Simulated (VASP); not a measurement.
# Gd: density of states, spin by spin

Gadolinium (Gd) in the hexagonal space group P6₃/mmc; a = 3.581 Å and c = 5.696 Å. A PBEsol+U calculation with U = 5 eV on Gd f in VASP (11 × 11 × 6 k-points). The cell was relaxed with PBEsol+U. Zero is the Fermi level. The minority spin is drawn downwards.

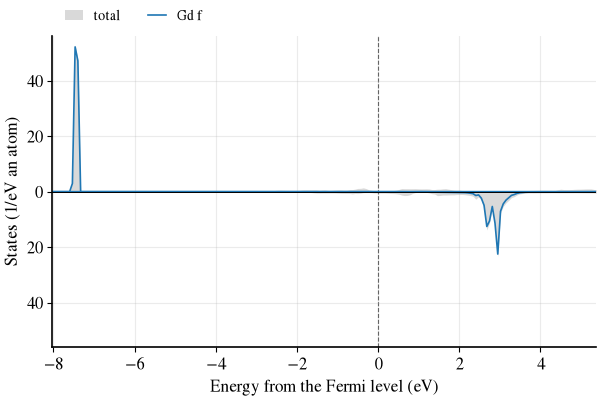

The two spins differ by 7.76 electrons an atom: a spin moment of 7.76 μB. At the Fermi level the majority spin has 0.26 and the minority spin 0.52 states per eV and atom, 2.0 times as many in the minority spin. The Gd f states of the majority spin lie lower: their centre is at −7.4 eV, that of the minority spin at 2.8 eV, a splitting by exchange and U together of 10.2 eV. Of the few simple magnetic orders tried, parallel moments have the lowest energy. The curves by orbital count only what lies inside spheres round the atoms.

Run time: 95 s on 4 MPI ranks of Intel Xeon Platinum 8259CL at 2.50GHz (Skylake/Cascade Lake), shared host (VASP, SCF and DOS, PBEsol+U, spin-polarised, Gd, 2 atoms, k-mesh 11×11×6, cutoff 450 eV).
